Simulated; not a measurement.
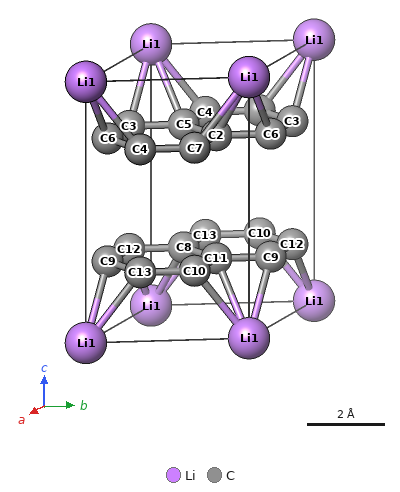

Fig. 1: The structure (ball-and-stick view of the cell of the calculation, seen slightly off an axis; atoms are numbered from 1 in the order of the input).

**Field-gradient calculation, with input and output: LiC$_{12}$**

The run: field-gradient calculation of LiC$_{12}$ (P6/mmm, 13 atoms in the cell). Method and program: DFT, PBE, plane-wave PAW, default files, scalar-relativistic, frozen cores, no spin polarisation.

The structure derives from a Materials Project entry. Figures and captions count atoms from 1; the log counts them from 0 in places.

Input
```yaml
crystal:
  lattice:
    - [4.2791361103, 0.0, 0.0]
    - [-2.1395680552, 3.7058405778, 0.0]
    - [0.0, 0.0, 7.02696526]
  atoms:
    - { symbol: Li, position: [0.0, 0.0, 0.0] }
    - { symbol: C, position: [0.66681947, 0.66681947, 0.73552969] }
    - { symbol: C, position: [0.33318053, 0.0, 0.73552969] }
    - { symbol: C, position: [0.0, 0.33318053, 0.73552969] }
    - { symbol: C, position: [0.33318053, 0.33318053, 0.73552969] }
    - { symbol: C, position: [0.66681947, 0.0, 0.73552969] }
    - { symbol: C, position: [0.0, 0.66681947, 0.73552969] }
    - { symbol: C, position: [0.33318053, 0.33318053, 0.26447031] }
    - { symbol: C, position: [0.66681947, 0.0, 0.26447031] }
    - { symbol: C, position: [0.0, 0.66681947, 0.26447031] }
    - { symbol: C, position: [0.66681947, 0.66681947, 0.26447031] }
    - { symbol: C, position: [0.33318053, 0.0, 0.26447031] }
    - { symbol: C, position: [0.0, 0.33318053, 0.26447031] }
kpoints:
  mp_grid: { grid: [8, 8, 5] }
scf:
  occupations: { method: fermi_dirac, width: 0.05 }
hamiltonian:
  xc: pbe
  pseudopotentials: { kind: paw, frozen_core: stored }
output:
  forces: true
  stress: true
  populations: true
  efg: { quadrupole_moments_barn: { Li: -0.0401 } }
```

Machine: 1 thread of AMD EPYC (Zen 4), 64 GiB of memory available, shared host.

Command:
```bash
dft run input.yaml --threads 1 --pin off --max-ram 3072MiB --backend cpu --events-out ev --progress --plain --runs-dir out
```

Log
```
Engine: dft, x86_64-unknown-linux-gnu
Pseudopotentials: kind: paw
Pseudopotential: Li, paw, valence charge 3, recommended cutoff 420 eV (normal), Li.paw
Pseudopotential: C, paw, valence charge 4, recommended cutoff 420 eV (normal), C.paw
Functional definition: PBE
  parameter kappa = 0.804
  parameter beta = 0.06672455060314922
  exchange = pbe_x(kappa = kappa, mu = beta*pi^2/3)
  correlation = pbe_c(beta = beta)
Crystal: 13 atoms, lattice volume = 111.432 Å³
Basis set: ecut = 420 eV, 2177 PW (Γ), exchange–correlation on 60×60×96 points (8 copies of the dense FFT grid, shifted against one another)
Bands: 39, of which v1, the nominal top of the filled ones, is band 26 counted from 1 (25 counted from 0)
Symmetry: 24 space group operations
Space group: P6/mmm (ITA 191), of the structure as read, at distance tolerance 4.8e-5 Å
k-points: 30 of 320
Non-local potential: Li, projectors of the file, l = 0: 3, l = 1: 2, l = 2: 1
Non-local potential: C, projectors of the file, l = 0: 2, l = 1: 2, l = 2: 1
PAW form: soft (Blöchl's): semilocal exchange-correlation on the pseudo side does not see the compensation charge
PAW one-centre angular grid: Li, 110 points (default); XC on 64 Gauss nodes
PAW one-centre angular grid: C, 110 points (default); XC on 64 Gauss nodes
Initial density: superposition of atomic densities (neutral atoms: chi_scale 0, normalization atom), corrected by the library's trained network
Initial wavefunctions: pseudopotential atomic-orbital guess
Functional: x = pbe(κ = 0.804, μ = 0.2195149727645171), c = pbe(β = 0.06672455060314922)
SCF iter   1: F=—  HF=-3216.043518 eV  |F-HF|=—  |Δ(HF+E_count)|=         —  Δρ=4.05e-3  dr2=5.07e-2  ethr=1.77e-3  ⟨swp⟩=8.2  Hψ=6083  notcnv=0  defer=38
preconditioner: auto → LDOS  [metal: Δε(μ)=0.089 eV  Ē_g=15.680 eV  σ=0.050 eV  W_gap=0.41  n_scr=22 (ndim 8)  ℏωp=24.6 eV  f_vac=0.022  D(μ)=1.31/eV (n_scr^D=2)  β→1.0]
SCF iter   2: F=—  HF=-3216.043875 eV  |F-HF|=—  |Δ(HF+E_count)|=   3.57e-4  Δρ=2.93e-3  dr2=2.69e-2  ethr=9.93e-5  ⟨swp⟩=2.9  Hψ=2227  notcnv=0  defer=172
SCF iter   3: F=—  HF=-3216.036670 eV  |F-HF|=—  |Δ(HF+E_count)|=   7.20e-3  Δρ=3.44e-4  dr2=2.53e-4  ethr=5.28e-5  ⟨swp⟩=2.1  Hψ=1657  notcnv=0  defer=172
SCF iter   4: F=—  HF=-3216.036780 eV  |F-HF|=—  |Δ(HF+E_count)|=   1.10e-4  Δρ=4.58e-5  dr2=2.62e-6  ethr=4.96e-7  ⟨swp⟩=2.0  Hψ=1698  notcnv=0  defer=172
SCF iter   5: F=—  HF=-3216.036707 eV  |F-HF|=—  |Δ(HF+E_count)|=   7.28e-5  Δρ=1.30e-5  dr2=2.71e-7  ethr=5.15e-9  ⟨swp⟩=2.0  Hψ=1824  notcnv=0  defer=172
SCF iter   6: F=-3216.036707 eV  HF=-3216.036707 eV  |F-HF|=9.36e-9  |Δ(HF+E_count)|=   3.99e-9  Δρ=3.13e-6  dr2=8.18e-9  ethr=1.96e-10  ⟨swp⟩=15.9  Hψ=6829  notcnv=0
SCF 1 converged in 6 iterations: F = -3216.036707 eV  dr2 = 8.18e-9
  greatest PAW one-centre occupation: 1.000 electrons in one spin orbital (limit 2), on the Li atom at site 0 (counted from 0), in its partial waves of l = 0
SCF converged after 6 iterations
Free energy (F): -3216.036707 eV
Harris-Foulkes:  -3216.036707 eV  (|F-HF|=9.36e-9)
Internal energy: -3216.025316 eV  (E = F + TS)
E sigma→0 (E₀):  -3216.031012 eV
Entropy (-TS):   -0.011390 eV (-0.876 meV/atom)
Fermi energy:    8.317118 eV
--- Per-component energies (eV) ---
  E_band       = -164.585066
  E_kinetic    = 1121.384780
  E_local      = -1952.779432  (includes V_loc(G=0)·N_el)
  E_nonlocal   = 293.775466
  E_hartree    = 599.629576
  E_xc         = -589.897112
  E_vxc        = -731.350598  (∫ρ·V_xc dr)
  E_paw        = -1213.524326  (= ΣΔE_a)
  E_vpaw       = -94.875566  (= ΣTr[D̂ρ^β])
  E_aug_tail   = 0.000094  (compensation charges beyond the density's cutoff)
  E_ewald      = -1474.614363
  E_smearing   = -0.011390  (= −TS)
  E_closure    = -0.000000  (closes the sum)
  Σ components = -3216.036707   (vs F -3216.036707, Δ=0.00e0)
--- Forces (eV/Å), atoms counted from 1 ---
  atom   1  Li    -0.00000000    -0.00000000     0.00000000
  atom   2  C     -0.00859016    -0.01487860     0.00673879
  atom   3  C      0.01718033     0.00000000     0.00673879
  atom   4  C     -0.00859016     0.01487860     0.00673879
  atom   5  C      0.00859016     0.01487860     0.00673879
  atom   6  C     -0.01718033    -0.00000000     0.00673879
  atom   7  C      0.00859016    -0.01487860     0.00673879
  atom   8  C      0.00859016     0.01487860    -0.00673879
  atom   9  C     -0.01718033    -0.00000000    -0.00673879
  atom  10  C      0.00859016    -0.01487860    -0.00673879
  atom  11  C     -0.00859016    -0.01487860    -0.00673879
  atom  12  C      0.01718033     0.00000000    -0.00673879
  atom  13  C     -0.00859016     0.01487860    -0.00673879
  max |Σ_I F_I| component: 7.11e-17 eV/Å
--- Stress (GPa, compression-positive) ---
        4.659167       0.000000      -0.000000
        0.000000       4.659167      -0.000000
       -0.000000      -0.000000       2.575189
  P = ⅓ Tr σ = 3.9645 GPa (39.645 kbar)
--- PAW observables at the nuclei: V_zz in 10²¹ V/m², potentials from the cell's mean, atoms counted from 1 ---
  atom   1  Li V_zz =    +0.066935   η = 0.0000   by run symmetry: allowed   C_q = -0.0649 MHz
            electrostatic potential = -167.584663 V   contact ρ = none
  atom   2  C  V_zz =    +1.624655   η = 0.0106   by run symmetry: allowed
            electrostatic potential = -413.090535 V   contact ρ = none
  atom   3  C  V_zz =    +1.624655   η = 0.0106   by run symmetry: allowed
            electrostatic potential = -413.090535 V   contact ρ = none
  atom   4  C  V_zz =    +1.624655   η = 0.0106   by run symmetry: allowed
            electrostatic potential = -413.090535 V   contact ρ = none
  atom   5  C  V_zz =    +1.624655   η = 0.0106   by run symmetry: allowed
            electrostatic potential = -413.090535 V   contact ρ = none
  atom   6  C  V_zz =    +1.624655   η = 0.0106   by run symmetry: allowed
            electrostatic potential = -413.090535 V   contact ρ = none
  atom   7  C  V_zz =    +1.624655   η = 0.0106   by run symmetry: allowed
            electrostatic potential = -413.090535 V   contact ρ = none
  atom   8  C  V_zz =    +1.624655   η = 0.0106   by run symmetry: allowed
            electrostatic potential = -413.090535 V   contact ρ = none
  atom   9  C  V_zz =    +1.624655   η = 0.0106   by run symmetry: allowed
            electrostatic potential = -413.090535 V   contact ρ = none
  atom  10  C  V_zz =    +1.624655   η = 0.0106   by run symmetry: allowed
            electrostatic potential = -413.090535 V   contact ρ = none
  atom  11  C  V_zz =    +1.624655   η = 0.0106   by run symmetry: allowed
            electrostatic potential = -413.090535 V   contact ρ = none
  atom  12  C  V_zz =    +1.624655   η = 0.0106   by run symmetry: allowed
            electrostatic potential = -413.090535 V   contact ρ = none
  atom  13  C  V_zz =    +1.624655   η = 0.0106   by run symmetry: allowed
            electrostatic potential = -413.090535 V   contact ρ = none
--- Band table (eV; the first three rows and the last of 30) ---
  k-point 0: bands = ["-39.3901", "-12.3874", "-12.1817", "-5.5214", "-5.5214", "-5.3556", "-5.3556", "-5.3526", "-5.3526", "-5.2027", "-5.2027", "-3.4241", "-3.3814", "-3.2736", "-3.1679", "-1.3013", "0.2576", "4.2314", "4.2314", "4.2607", "4.2607", "6.1827", "6.1827", "6.6017", "6.6017", "7.5523", "7.5523", "7.7583", "7.7583", "10.5314", "15.4262", "15.4262", "15.5606", "15.5606", "16.0985", "16.2614", "16.7402", "16.7402", "17.0077"]
  k-point 1: bands = ["-39.3901", "-12.3737", "-12.1968", "-5.5065", "-5.5065", "-5.3713", "-5.3713", "-5.3406", "-5.3406", "-5.2153", "-5.2153", "-3.4380", "-3.3681", "-3.2654", "-3.1766", "-1.1845", "0.0936", "4.2331", "4.2331", "4.2578", "4.2578", "6.2953", "6.2953", "6.6953", "6.6953", "7.3980", "7.3980", "7.6381", "7.6381", "10.9095", "15.4425", "15.4425", "15.5224", "15.5471", "15.5471", "16.2846", "16.6885", "16.9678", "16.9678"]
  k-point 2: bands = ["-39.3901", "-12.3446", "-12.2282", "-5.4687", "-5.4687", "-5.4109", "-5.4109", "-5.3130", "-5.3130", "-5.2442", "-5.2442", "-3.4527", "-3.3538", "-3.2462", "-3.1959", "-0.8918", "-0.2720", "4.2382", "4.2382", "4.2526", "4.2526", "6.6040", "6.6040", "6.9369", "6.9369", "7.0240", "7.0240", "7.3544", "7.3544", "11.8197", "14.1209", "15.4787", "15.4787", "15.5178", "15.5178", "16.4931", "16.8181", "17.4092", "17.4092"]
  k-point 29: bands = ["-39.3899", "-10.0987", "-9.9870", "-9.9684", "-9.8809", "-9.0733", "-8.9858", "-3.4913", "-3.4342", "-1.8650", "-1.8332", "-1.8216", "-1.7792", "1.1954", "1.2180", "1.4932", "1.5018", "1.5238", "1.5257", "1.7506", "1.8586", "2.3215", "2.3651", "2.8411", "3.3282", "10.5740", "10.9885", "12.2752", "12.3283", "12.6102", "12.6880", "13.5741", "14.1364", "14.5412", "14.6459", "14.9574", "15.0689", "15.1069", "15.2174"]
--- Löwdin populations: 13 sites ---
  site symbol       q [e]
     0     Li      2.1184
     1      C      4.0392
     2      C      4.0392
     3      C      4.0392
     4      C      4.0392
     5      C      4.0392
     6      C      4.0392
     7      C      4.0392
     8      C      4.0392
     9      C      4.0392
    10      C      4.0392
    11      C      4.0392
    12      C      4.0392
  spilling = 0.008065 (of n_electrons = 51.000000)
```

File populations.tsv
```
# site	symbol	l	j	q
# orbitals = lowdin
# n_electrons = 51.000000
# spilling = 0.008065
0	Li	0_1S	-	1.980536
0	Li	0_2S	-	0.137845
1	C	0_2S	-	0.906850
1	C	1_2P	-	3.132344
2	C	0_2S	-	0.906850
2	C	1_2P	-	3.132344
3	C	0_2S	-	0.906850
3	C	1_2P	-	3.132344
4	C	0_2S	-	0.906850
4	C	1_2P	-	3.132344
5	C	0_2S	-	0.906850
5	C	1_2P	-	3.132344
6	C	0_2S	-	0.906850
6	C	1_2P	-	3.132344
7	C	0_2S	-	0.906850
7	C	1_2P	-	3.132344
8	C	0_2S	-	0.906850
8	C	1_2P	-	3.132344
9	C	0_2S	-	0.906850
9	C	1_2P	-	3.132344
10	C	0_2S	-	0.906850
10	C	1_2P	-	3.132344
11	C	0_2S	-	0.906850
11	C	1_2P	-	3.132344
12	C	0_2S	-	0.906850
12	C	1_2P	-	3.132344
```

Results in brief

- outcome: converged
- space group (tolerance 0.01 Å): P6/mmm (191)
- electrons treated: 51
- free energy: −3216.0367 eV
- Fermi energy: 8.317 eV
- pressure: 3.96 GPa
- field gradient V_zz (10²¹ V/m²): Li 0.0669, C 1.62, C 1.62, C 1.62, C 1.62, C 1.62, C 1.62, C 1.62 (the first 8 of 13 sites)
- largest force (length of the vector), held atoms and coordinates included: 0.018 eV/Å
- wall time: 4.8 s
- peak memory: 0.45 GiB
